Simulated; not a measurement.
# Complex band structure of LaN

LaN (space group P6₃mc, No. 186); a = 4.136 Å and c = 5.923 Å. The states were computed for this cell by PBE. Shown are waves along the normal of the (100) plane, without any component across it: on the right those that travel, on the left how fast the others decay. Energies count from the highest filled level.

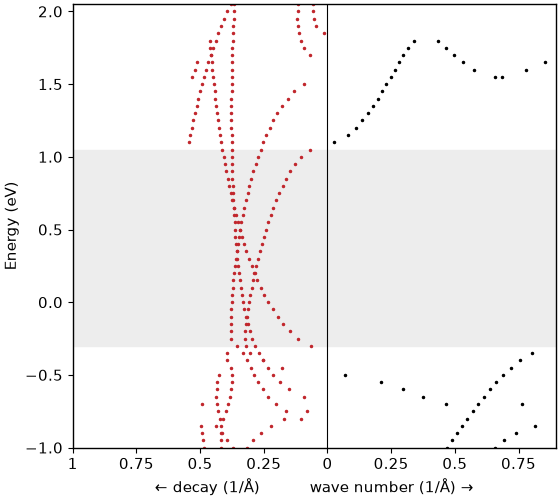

In the shaded range no wave travels along this direction; there every state dies off. The slowest one falls off by a factor e over 3.5 Å where it decays the fastest, 0.5 eV above the lower edge of that range. The chance to tunnel goes with the square of the amplitude: a layer 1.5 nm thick passes of the order of exp(−2 × 0.29 × 15) = 0.0002 of the waves at that energy. PBE makes the gap too small as a rule, and with it the decay. LaN normally takes another structure (Fm3̄m).

Run time: 43 s on 2 threads of Arm Neoverse V2, shared host (SCF and transmission, PBE, LaN, 4 atoms, k-mesh 6×4×6, cutoff 420 eV).
